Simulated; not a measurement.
# C2H6SSi: a spread of methods and bases

How do the results and run time of C2H6SSi respond when the settings are drawn wide?

Program: an electronic-structure code, Gaussian basis. Level of theory: the settings change from run to run. These are calculated values, not measurements.

### Step 1. The geometry

An earlier PBE0-D4 in a triple-zeta def2 set relaxation fixed the geometry.

SMILES `C1[SiH2]CS1`, 10 atoms, charge 0, spin multiplicity 1.

Atoms are counted from 1 here; the program's logs count them from 0.

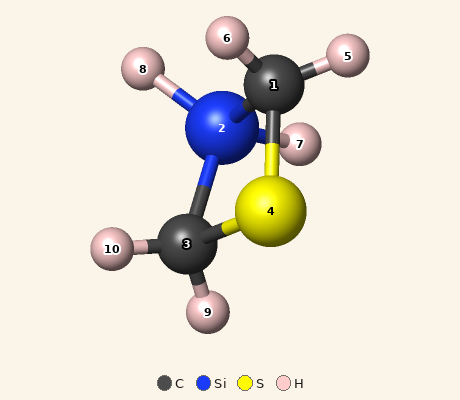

The structure; carbon dark grey, silicon blue, sulfur yellow, hydrogen pink; atoms are numbered from 1 in the order of the file.

### Step 2. PBE0/6-31G

This run has atoms shaken by 0.15 Å, a grid of angular degree 23, a point charge of -1.00 e beside it, relativity set to none.

File in.yaml:

```yaml
crystal:
  periodic: [false, false, false]
  atoms:
    - {symbol: C, position_ang: [-1.231160, 0.531312, -1.017999]}
    - {symbol: Si, position_ang: [-0.173653, -1.065471, -0.261478]}
    - {symbol: C, position_ang: [1.216655, 0.632189, 0.776042]}
    - {symbol: S, position_ang: [0.154937, 1.775442, -0.532604]}
    - {symbol: H, position_ang: [-1.337308, 0.123866, -1.493678]}
    - {symbol: H, position_ang: [-2.149900, 0.640565, -0.007821]}
    - {symbol: H, position_ang: [0.958479, -1.583233, -0.927636]}
    - {symbol: H, position_ang: [-0.500366, -1.706731, 0.952417]}
    - {symbol: H, position_ang: [2.139651, 0.258646, 0.502666]}
    - {symbol: H, position_ang: [0.621359, 0.694086, 1.838808]}
basis:
  gaussian: {orbitals: 6-31G, final_grid: {core_spheres: 8, valence_spheres: 7, degree: 23}, point_charges: [{charge: -1.00, position_ang: [5.836, 0.742, 0.469]}]}
hamiltonian: {xc: {name: PBE0}, pseudopotentials: {relativity: none}}
```

Started as:

```sh
dft run in.yaml --threads 2 --pin off --events-out ev --progress --plain --max-ram 4352MiB
```

Log:

```text
Functional definition: PBE0
  name "PBE0"
  cite "Adamo & Barone, J. Chem. Phys. 110, 6158 (1999) doi:10.1063/1.478522"
  cite "Perdew, Burke & Ernzerhof, Phys. Rev. Lett. 77, 3865 (1996) doi:10.1103/PhysRevLett.77.3865"
  parent pbe
  parameter a = 0.25
  parameter kappa = 0.804
  parameter beta = 0.06672455060314922
  exchange = (1 - a)*pbe_x(kappa = kappa, mu = beta*pi^2/3) + a*exact_x
  correlation = pbe_c(beta = beta)
726 factors; integrals over basis functions are off by at most 2.4e-4 eV
mean field evaluation 1: about -20848.7450 eV, gradient 5.2e1 eV
mean field evaluation 2: about -20835.6091 eV, gradient 7.5e1 eV
mean field evaluation 4: about -20855.8310 eV, gradient 1.0e1 eV
mean field evaluation 8: about -20856.3626 eV, gradient 2.6e-1 eV
mean field evaluation 16: about -20856.3628 eV, gradient 7.2e-5 eV
mean field -20856.36284077 eV, -766.4571974476 hartree, gradient 7.2e-5 eV, S^2 0.000000; 0 other end points of the search recorded, 0 dependent functions left out
reference -20856.36286301 eV, -766.4571982653 hartree; 24, 24 occupied and 32, 32 virtual orbitals, 726 factors
Total energy: -20856.36286301 eV, -766.4571982653 hartree
```

Run time: 0.3 s. Hardware: 2 threads of AMD EPYC 9R45, shared host.

### Step 3. HSE06/cc-pVDZ

This run has multiplicity 3, density fitting with cc-pVTZ-jkfit.

File in.yaml:

```yaml
crystal:
  periodic: [false, false, false]
  atoms:
    - {symbol: C, position_ang: [-1.119831, 0.378915, -0.678066]}
    - {symbol: Si, position_ang: [0.037481, -0.936555, 0.005350]}
    - {symbol: C, position_ang: [1.080422, 0.455401, 0.720628]}
    - {symbol: S, position_ang: [0.202012, 1.616478, -0.393078]}
    - {symbol: H, position_ang: [-1.391391, 0.304034, -1.730270]}
    - {symbol: H, position_ang: [-2.008383, 0.597293, -0.083956]}
    - {symbol: H, position_ang: [0.753182, -1.653582, -1.081277]}
    - {symbol: H, position_ang: [-0.529389, -1.939338, 0.951903]}
    - {symbol: H, position_ang: [2.150972, 0.427181, 0.521602]}
    - {symbol: H, position_ang: [0.908126, 0.698673, 1.770063]}
basis:
  gaussian: {orbitals: cc-pVDZ, fitting: {mean_field: cc-pVTZ-jkfit}}
magnetization: {spin_polarized: true, initial_magnetization: 2}
hamiltonian: {xc: {name: HSE06}}
output: {forces: true}
```

Launched as before.

Log:

```text
Functional definition: HSE06
  name "HSE06"
  cite "Heyd, Scuseria & Ernzerhof, J. Chem. Phys. 118, 8207 (2003) doi:10.1063/1.1564060"
  cite "Krukau, Vydrov, Izmaylov & Scuseria, J. Chem. Phys. 125, 224106 (2006) doi:10.1063/1.2404663"
  cite "Heyd & Scuseria, J. Chem. Phys. 120, 7274 (2004) doi:10.1063/1.1668634"
  cite "Ernzerhof & Perdew, J. Chem. Phys. 109, 3313 (1998) doi:10.1063/1.476928"
  cite "Perdew, Burke & Ernzerhof, Phys. Rev. Lett. 77, 3865 (1996) doi:10.1103/PhysRevLett.77.3865"
  parent pbe
  parameter a = 0.25
  parameter omega = 0.11/bohr
  # The whole range is PBE's own exchange, as in plane waves. The composition of these papers is wPBEh.
  exchange = pbe_x - a*pbe_x_sr(omega) + a*exact_x_sr(omega)
  correlation = pbe_c
580 factors; integrals over basis functions are off by at most 4.0e-2 eV
580 factors; integrals over basis functions are off by at most 1.8e-7 eV
mean field evaluation 1: about -20862.2018 eV, gradient 3.9e1 eV
mean field evaluation 2: about -20845.4989 eV, gradient 6.1e1 eV
mean field evaluation 4: about -20869.5525 eV, gradient 5.0e0 eV
mean field evaluation 8: about -20869.7075 eV, gradient 1.6e-1 eV
mean field evaluation 16: about -20869.7078 eV, gradient 1.4e-4 eV
mean field -20869.70782565 eV, -766.9476165967 hartree, gradient 5.5e-5 eV, S^2 2.005977; 4 other end points of the search recorded, 0 dependent functions left out
the calculation of the forces begins
reference -20869.70786329 eV, -766.9476179798 hartree; 25, 23 occupied and 69, 71 virtual orbitals, 580 factors
Total energy: -20869.70786329 eV, -766.9476179798 hartree
Atom 0 at    -1.119831     0.378915    -0.678066 Å, force    -0.080969    -1.386663     0.301673 eV/Å
Atom 1 at     0.037481    -0.936555     0.005350 Å, force    -0.276700    -2.196179     0.555356 eV/Å
Atom 2 at     1.080422     0.455401     0.720628 Å, force    -0.170071    -1.389727     0.245053 eV/Å
Atom 3 at     0.202012     1.616478    -0.393078 Å, force     0.713188     4.064286    -1.344118 eV/Å
Atom 4 at    -1.391391     0.304034    -1.730270 Å, force    -0.061217     0.376400    -0.378195 eV/Å
Atom 5 at    -2.008383     0.597293    -0.083956 Å, force    -0.337901     0.065406     0.359787 eV/Å
Atom 6 at     0.753182    -1.653582    -1.081277 Å, force     0.130719     0.005125    -0.205929 eV/Å
Atom 7 at    -0.529389    -1.939338     0.951903 Å, force    -0.080736    -0.000010     0.127017 eV/Å
Atom 8 at     2.150972     0.427181     0.521602 Å, force     0.349436     0.390656    -0.117140 eV/Å
Atom 9 at     0.908126     0.698673     1.770063 Å, force    -0.185750     0.070707     0.456496 eV/Å
Dipole moment:    -0.062813     0.261891     0.084491 e Å
```

Wall time 1.7 s (2 threads of AMD EPYC 9R45, shared host).

Largest force 4.340 eV/Å, dipole 1.36 D, ⟨S²⟩ 2.006.

### Step 4. wB97X/aug-cc-pVDZ

Options: charge -1, multiplicity 2.

Changes to in.yaml since step 3:

```diff
@@ -14,5 +14,6 @@
 basis:
-  gaussian: {orbitals: cc-pVDZ, fitting: {mean_field: cc-pVTZ-jkfit}}
-magnetization: {spin_polarized: true, initial_magnetization: 2}
-hamiltonian: {xc: {name: HSE06}}
+  gaussian: {orbitals: aug-cc-pVDZ}
+total_charge: -1
+magnetization: {spin_polarized: true, initial_magnetization: 1}
+hamiltonian: {xc: {name: wB97X}}
 output: {forces: true}
```

Launched as before.

Log (excerpt; [...] marks lines left out):

```text
Functional definition: wB97X
  name "wB97X"
  cite "Chai & Head-Gordon, J. Chem. Phys. 128, 084106 (2008) doi:10.1063/1.2834918"
  cite "Becke, J. Chem. Phys. 107, 8554 (1997) doi:10.1063/1.475007"
[...]
  # The coefficients of nought are those of the uniform gas.
[...]
      + exact_x_lr(omega)
[...]
      + integral(e_c_pw_opposite_spin*poly(b97_u_opposite, 1, cos1, cos2, cos3, cos4))
1538 factors; integrals over basis functions are off by at most 1.1e-3 eV
669 factors; integrals over basis functions are off by at most 6.2e-6 eV
[...]
mean field -20883.09922511 eV, -767.4397414499 hartree, gradient 4.3e-6 eV, S^2 0.750591; 12 other end points of the search recorded, 0 dependent functions left out
[...]
reference -20883.09923668 eV, -767.4397418751 hartree; 25, 24 occupied and 129, 130 virtual orbitals, 1538 factors
Total energy: -20883.09923668 eV, -767.4397418751 hartree
Atom 0 at    -1.119831     0.378915    -0.678066 Å, force    -0.011728    -0.028744    -0.006282 eV/Å
Atom 1 at     0.037481    -0.936555     0.005350 Å, force    -0.461940    -0.812692    -0.006322 eV/Å
Atom 2 at     1.080422     0.455401     0.720628 Å, force     0.064927     0.169644    -0.010775 eV/Å
Atom 3 at     0.202012     1.616478    -0.393078 Å, force     0.230928     0.702112    -0.012395 eV/Å
Atom 4 at    -1.391391     0.304034    -1.730270 Å, force    -0.064134    -0.052882    -0.203701 eV/Å
Atom 5 at    -2.008383     0.597293    -0.083956 Å, force    -0.164414     0.007334     0.097379 eV/Å
Atom 6 at     0.753182    -1.653582    -1.081277 Å, force     0.168566    -0.012280    -0.099507 eV/Å
Atom 7 at    -0.529389    -1.939338     0.951903 Å, force     0.051763    -0.012878     0.106788 eV/Å
Atom 8 at     2.150972     0.427181     0.521602 Å, force     0.241914    -0.017240    -0.073145 eV/Å
Atom 9 at     0.908126     0.698673     1.770063 Å, force    -0.055881     0.057628     0.207960 eV/Å
Dipole moment:     1.827352     1.647329     0.679359 e Å
```

Wall time 67 s (2 threads of AMD EPYC 9R45, shared host); peak memory 0.92 GiB.

Largest force 0.935 eV/Å, ⟨S²⟩ 0.751.

### Step 5. r2SCANh/aug-cc-pVDZ

Options: charge -1, multiplicity 2, atoms shaken by 0.08 Å.

File in.yaml:

```yaml
crystal:
  periodic: [false, false, false]
  atoms:
    - {symbol: C, position_ang: [-1.140926, 0.462741, -0.770271]}
    - {symbol: Si, position_ang: [-0.043108, -0.956801, -0.031629]}
    - {symbol: C, position_ang: [1.124806, 0.460992, 0.725988]}
    - {symbol: S, position_ang: [0.225486, 1.598686, -0.414061]}
    - {symbol: H, position_ang: [-1.415742, 0.275176, -1.791177]}
    - {symbol: H, position_ang: [-1.891249, 0.682324, 0.000672]}
    - {symbol: H, position_ang: [0.890109, -1.671940, -1.057151]}
    - {symbol: H, position_ang: [-0.597563, -1.994569, 1.051601]}
    - {symbol: H, position_ang: [2.103266, 0.351294, 0.516738]}
    - {symbol: H, position_ang: [0.972557, 0.724026, 1.828848]}
basis:
  gaussian: {orbitals: aug-cc-pVDZ}
total_charge: -1
magnetization: {spin_polarized: true, initial_magnetization: 1}
hamiltonian: {xc: {name: r2SCANh}}
output: {forces: true}
```

Launched as before.

Log (excerpt; [...] marks lines left out):

```text
Functional definition: r2SCANh
  name "r2SCANh"
  cite "Bursch, Neugebauer, Ehlert & Grimme, J. Chem. Phys. 156, 134105 (2022) doi:10.1063/5.0086040"
  cite "Furness, Kaplan, Ning, Perdew & Sun, J. Phys. Chem. Lett. 11, 8208 (2020) doi:10.1021/acs.jpclett.0c02405"
  cite "Furness, Kaplan, Ning, Perdew & Sun, J. Phys. Chem. Lett. 11, 9248 (2020) doi:10.1021/acs.jpclett.0c03077"
  parent r2scan
[...]
1538 factors; integrals over basis functions are off by at most 1.1e-3 eV
[...]
mean field -20880.58571388 eV, -767.3473716158 hartree, gradient 6.9e-6 eV, S^2 0.752212; 10 other end points of the search recorded, 0 dependent functions left out
[...]
reference -20880.58575032 eV, -767.3473729551 hartree; 25, 24 occupied and 129, 130 virtual orbitals, 1538 factors
Total energy: -20880.58575032 eV, -767.3473729551 hartree
Atom 0 at    -1.140926     0.462741    -0.770271 Å, force     0.855236    -1.185963     2.102004 eV/Å
Atom 1 at    -0.043108    -0.956801    -0.031629 Å, force     0.627642    -1.325406     0.606596 eV/Å
Atom 2 at     1.124806     0.460992     0.725988 Å, force    -5.038705    -0.306309     1.687329 eV/Å
Atom 3 at     0.225486     1.598686    -0.414061 Å, force     1.058270     2.010137    -0.573309 eV/Å
Atom 4 at    -1.415742     0.275176    -1.791177 Å, force    -0.431717     0.355676    -0.492227 eV/Å
Atom 5 at    -1.891249     0.682324     0.000672 Å, force    -0.690716    -0.119316    -0.769986 eV/Å
Atom 6 at     0.890109    -1.671940    -1.057151 Å, force    -0.678029     0.313700     0.549669 eV/Å
Atom 7 at    -0.597563    -1.994569     1.051601 Å, force     0.453903     0.794977    -0.884775 eV/Å
Atom 8 at     2.103266     0.351294     0.516738 Å, force     3.745862    -0.294506    -0.923056 eV/Å
Atom 9 at     0.972557     0.724026     1.828848 Å, force     0.098254    -0.242991    -1.302247 eV/Å
Dipole moment:     0.129949     0.677216     0.217107 e Å
```

Run time: 25 s. Hardware: 2 threads of AMD EPYC 9R45, shared host; peak memory 0.76 GiB.

Largest force 5.323 eV/Å, ⟨S²⟩ 0.752.

### Step 6. B2PLYP/aug-cc-pVTZ

File in.yaml:

```yaml
crystal:
  periodic: [false, false, false]
  atoms:
    - {symbol: C, position_ang: [-1.119831, 0.378915, -0.678066]}
    - {symbol: Si, position_ang: [0.037481, -0.936555, 0.005350]}
    - {symbol: C, position_ang: [1.080422, 0.455401, 0.720628]}
    - {symbol: S, position_ang: [0.202012, 1.616478, -0.393078]}
    - {symbol: H, position_ang: [-1.391391, 0.304034, -1.730270]}
    - {symbol: H, position_ang: [-2.008383, 0.597293, -0.083956]}
    - {symbol: H, position_ang: [0.753182, -1.653582, -1.081277]}
    - {symbol: H, position_ang: [-0.529389, -1.939338, 0.951903]}
    - {symbol: H, position_ang: [2.150972, 0.427181, 0.521602]}
    - {symbol: H, position_ang: [0.908126, 0.698673, 1.770063]}
basis:
  gaussian: {orbitals: aug-cc-pVTZ}
hamiltonian: {xc: {name: B2PLYP}}
output: {forces: true}
```

Launched as before.

Log (excerpt; [...] marks lines left out):

```text
Functional definition: B2PLYP
  name "B2PLYP"
  cite "Grimme, J. Chem. Phys. 124, 034108 (2006) doi:10.1063/1.2148954"
  cite "Becke, Phys. Rev. A 38, 3098 (1988) doi:10.1103/PhysRevA.38.3098"
  cite "Lee, Yang & Parr, Phys. Rev. B 37, 785 (1988) doi:10.1103/PhysRevB.37.785"
[...]
1842 factors; integrals over basis functions are off by at most 1.2e-3 eV
[...]
mean field -20871.48152573 eV, -767.0127988721 hartree, gradient 2.6e-6 eV, S^2 0.000000; 0 other end points of the search recorded, 0 dependent functions left out
12 core orbitals not correlated: weight in the atoms' cores, before any rotation towards them, 1.000 or more for the frozen orbitals, at most 0.000 for the correlated occupied ones
reference -20871.48172508 eV, -767.0128061984 hartree; 12, 12 occupied and 306, 306 virtual orbitals, 1842 factors
second order -21.71973359 eV of doubles, -0.00000000 eV of singles
[...]
Atom 0 at    -1.119831     0.378915    -0.678066 Å, force    -0.399003    -0.120628    -0.123737 eV/Å
Atom 1 at     0.037481    -0.936555     0.005350 Å, force    -0.001171    -0.497184     0.029044 eV/Å
Atom 2 at     1.080422     0.455401     0.720628 Å, force     0.286742    -0.096793     0.312250 eV/Å
Atom 3 at     0.202012     1.616478    -0.393078 Å, force     0.091783     0.624307    -0.178551 eV/Å
Atom 4 at    -1.391391     0.304034    -1.730270 Å, force     0.020875     0.019861     0.105551 eV/Å
Atom 5 at    -2.008383     0.597293    -0.083956 Å, force     0.089730    -0.016776    -0.066352 eV/Å
Atom 6 at     0.753182    -1.653582    -1.081277 Å, force    -0.043731     0.037530     0.066706 eV/Å
Atom 7 at    -0.529389    -1.939338     0.951903 Å, force     0.037189     0.053311    -0.061394 eV/Å
Atom 8 at     2.150972     0.427181     0.521602 Å, force    -0.105310     0.015451     0.025334 eV/Å
Atom 9 at     0.908126     0.698673     1.770063 Å, force     0.022895    -0.019080    -0.108850 eV/Å
Dipole moment:    -0.064696    -0.253205     0.115617 e Å
```

Wall time 19 s (2 threads of AMD EPYC 9R45, shared host); peak memory 1.4 GiB.

Largest force 0.656 eV/Å, dipole 1.37 D.

### Step 7. wB97M-V/6-31G

This run has atoms shaken by 0.03 Å, relativity set to scalar.

File in.yaml:

```yaml
crystal:
  periodic: [false, false, false]
  atoms:
    - {symbol: C, position_ang: [-1.155565, 0.376212, -0.648149]}
    - {symbol: Si, position_ang: [0.089272, -0.922962, 0.023241]}
    - {symbol: C, position_ang: [1.053440, 0.479858, 0.666284]}
    - {symbol: S, position_ang: [0.222418, 1.586454, -0.463628]}
    - {symbol: H, position_ang: [-1.427978, 0.322767, -1.752049]}
    - {symbol: H, position_ang: [-2.011319, 0.558806, -0.036098]}
    - {symbol: H, position_ang: [0.760699, -1.679160, -1.085972]}
    - {symbol: H, position_ang: [-0.539551, -1.950354, 0.949747]}
    - {symbol: H, position_ang: [2.124472, 0.468621, 0.530555]}
    - {symbol: H, position_ang: [0.940369, 0.707274, 1.706088]}
basis:
  gaussian: {orbitals: 6-31G}
hamiltonian: {xc: {name: wB97M-V}, pseudopotentials: {relativity: scalar}}
```

Launched as before.

Log (excerpt; [...] marks lines left out):

```text
Functional definition: wB97M-V
  name "wB97M-V"
  cite "Mardirossian & Head-Gordon, J. Chem. Phys. 144, 214110 (2016) doi:10.1063/1.4952647"
  cite "Becke, J. Chem. Phys. 107, 8554 (1997) doi:10.1063/1.475007"
  cite "Vydrov & Van Voorhis, J. Chem. Phys. 133, 244103 (2010) doi:10.1063/1.3521275"
  # Of w^i u^j: cxij and so on, Table III.
[...]
  gx(w, u) = 1 - cx + cx01*u + cx10*w
  gss(w, u) = css00 + css04*u^4 + css10*w + css20*w^2 + css43*w^4*u^3
  gos(w, u) = cos00 + cos10*w + (cos20 + cos21*u)*w^2 + (cos60 + cos61*u)*w^6
[...]
      + integral(e_c_pw_mod_opposite_spin*gos(b97_w_opposite, b97_u_opposite)) + vv10(b, c)
729 factors; integrals over basis functions are off by at most 2.0e-4 eV
267 factors; integrals over basis functions are off by at most 3.6e-6 eV
[...]
mean field -20920.20707597 eV, -768.8034298162 hartree, gradient 3.9e-5 eV, S^2 0.000000; 0 other end points of the search recorded, 0 dependent functions left out
reference -20920.20711356 eV, -768.8034311975 hartree; 24, 24 occupied and 32, 32 virtual orbitals, 729 factors
Total energy: -20920.20711356 eV, -768.8034311975 hartree
Relativity: scalar
```

Wall time 1.9 s (2 threads of AMD EPYC 9R45, shared host).

### Step 8. BHLYP/cc-pVTZ

Set apart from the defaults: density fitting with cc-pVTZ-jkfit, D3(BJ) with three-body dispersion.

File in.yaml:

```yaml
crystal:
  periodic: [false, false, false]
  atoms:
    - {symbol: C, position_ang: [-1.119831, 0.378915, -0.678066]}
    - {symbol: Si, position_ang: [0.037481, -0.936555, 0.005350]}
    - {symbol: C, position_ang: [1.080422, 0.455401, 0.720628]}
    - {symbol: S, position_ang: [0.202012, 1.616478, -0.393078]}
    - {symbol: H, position_ang: [-1.391391, 0.304034, -1.730270]}
    - {symbol: H, position_ang: [-2.008383, 0.597293, -0.083956]}
    - {symbol: H, position_ang: [0.753182, -1.653582, -1.081277]}
    - {symbol: H, position_ang: [-0.529389, -1.939338, 0.951903]}
    - {symbol: H, position_ang: [2.150972, 0.427181, 0.521602]}
    - {symbol: H, position_ang: [0.908126, 0.698673, 1.770063]}
basis:
  gaussian: {orbitals: cc-pVTZ, fitting: {mean_field: cc-pVTZ-jkfit}}
hamiltonian: {xc: {name: BHLYP}, dispersion: d3bjatm}
output: {forces: true}
```

The command is unchanged.

Log (excerpt; [...] marks lines left out):

```text
Functional definition: BHLYP
  name "BHLYP"
  cite "Becke, J. Chem. Phys. 98, 1372 (1993) doi:10.1063/1.464304"
  cite "Becke, Phys. Rev. A 38, 3098 (1988) doi:10.1103/PhysRevA.38.3098"
  cite "Lee, Yang & Parr, Phys. Rev. B 37, 785 (1988) doi:10.1103/PhysRevB.37.785"
[...]
580 factors; integrals over basis functions are off by at most 7.2e-1 eV
[...]
mean field -20884.56298830 eV, -767.4935337548 hartree, gradient 3.6e-5 eV, S^2 0.000000; 0 other end points of the search recorded, 0 dependent functions left out
[...]
reference -20884.56315923 eV, -767.4935400362 hartree; 24, 24 occupied and 188, 188 virtual orbitals, 580 factors
Total energy: -20884.93742080 eV, -767.5072938955 hartree
Atom 0 at    -1.119831     0.378915    -0.678066 Å, force    -0.328713    -0.080176    -0.117419 eV/Å
Atom 1 at     0.037481    -0.936555     0.005350 Å, force    -0.002342    -0.335190     0.022029 eV/Å
Atom 2 at     1.080422     0.455401     0.720628 Å, force     0.249280    -0.060086     0.250073 eV/Å
Atom 3 at     0.202012     1.616478    -0.393078 Å, force     0.017884     0.303480    -0.044758 eV/Å
Atom 4 at    -1.391391     0.304034    -1.730270 Å, force     0.082734     0.036997     0.345513 eV/Å
Atom 5 at    -2.008383     0.597293    -0.083956 Å, force     0.291892    -0.063288    -0.200527 eV/Å
Atom 6 at     0.753182    -1.653582    -1.081277 Å, force    -0.104919     0.097982     0.159651 eV/Å
Atom 7 at    -0.529389    -1.939338     0.951903 Å, force     0.082576     0.149624    -0.138056 eV/Å
Atom 8 at     2.150972     0.427181     0.521602 Å, force    -0.349429     0.021948     0.070787 eV/Å
Atom 9 at     0.908126     0.698673     1.770063 Å, force     0.061037    -0.071292    -0.347293 eV/Å
Dipole moment:    -0.065715    -0.265255     0.117878 e Å
```

It took 1.4 s on 2 threads of AMD EPYC 9R45, shared host.

Largest force 0.360 eV/Å, dipole 1.43 D.

(Part 1 of 2 ends here.)
